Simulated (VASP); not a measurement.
GaN

```
Ga N
1.0
     4.27047    0.00000    0.00000
     0.00000    4.27047    0.00000
     0.00000    0.00000    4.27047
Ga N
4 4
Direct
  0.00000 0.00000 0.00000
  0.50000 0.50000 0.00000
  0.50000 0.00000 0.50000
  0.00000 0.50000 0.50000
  0.50000 0.00000 0.00000
  0.00000 0.50000 0.00000
  0.00000 0.00000 0.50000
  0.50000 0.50000 0.50000
```

Space group Fm-3m; a structure from a database of computed crystals, not necessarily the ambient phase; computed pressure about −9 GPa in this cell.

Level of theory: Kohn-Sham DFT of a periodic cell, PBE, VASP PAW PBE potentials, gw, light in VASP 6.6.1.

In a PAW calculation such maps are meaningful between the atoms, not at the nuclei.

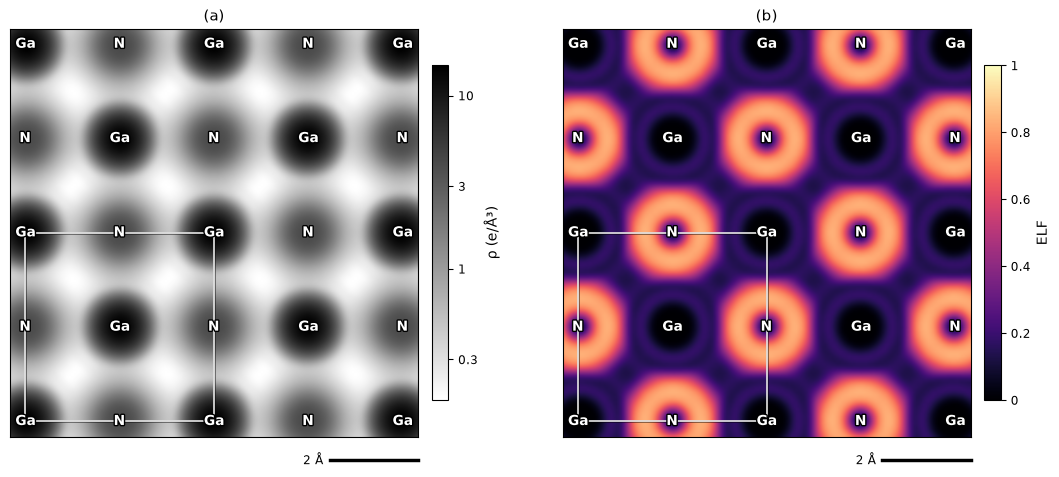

Figure 1. (a) valence charge density (pseudo); (b) electron localisation function on the (100) plane of the conventional cell.

> Describe what can be read from this map.

- The section cuts through Ga and N sites.
- Ga–N (2.14 Å): the density is about 0.5 e/Å³ at the midpoint; the ELF peaks at about 0.85 in the valence shell of N, 0.6 Å from its nucleus, and is about 0.35 at the midpoint.
- Between the atoms the lowest density in this plane is 0.17 e/Å³.

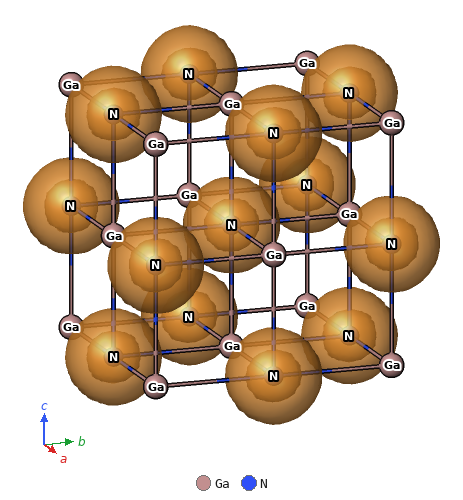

Figure 2. Isosurface of the ELF at 0.75 (orange), seen slightly off an axis. Only the valence region is drawn (cores and ρ < 0.01 e/Å³ removed). Sticks mark near contacts.

> Describe the localisation domains.

The ELF exceeds this value in four regions wrapped around N (the valence shell of each), counted in one cell of 8 atoms. Regions shared between cells count once.

> Metal or insulator at this level of theory?

It is gapped, with a Kohn–Sham gap of 0.37 eV on the k-point mesh (the band edges may lie off the mesh, which would make the gap smaller).

The PBE single point behind this (2 atoms in its input) took 8.5 s of wall time on one MPI rank of Intel Xeon Platinum 8488C (Sapphire Rapids). Launch command: `mpirun -np 1 vasp_std > vasp.out`. The host was shared with other jobs.
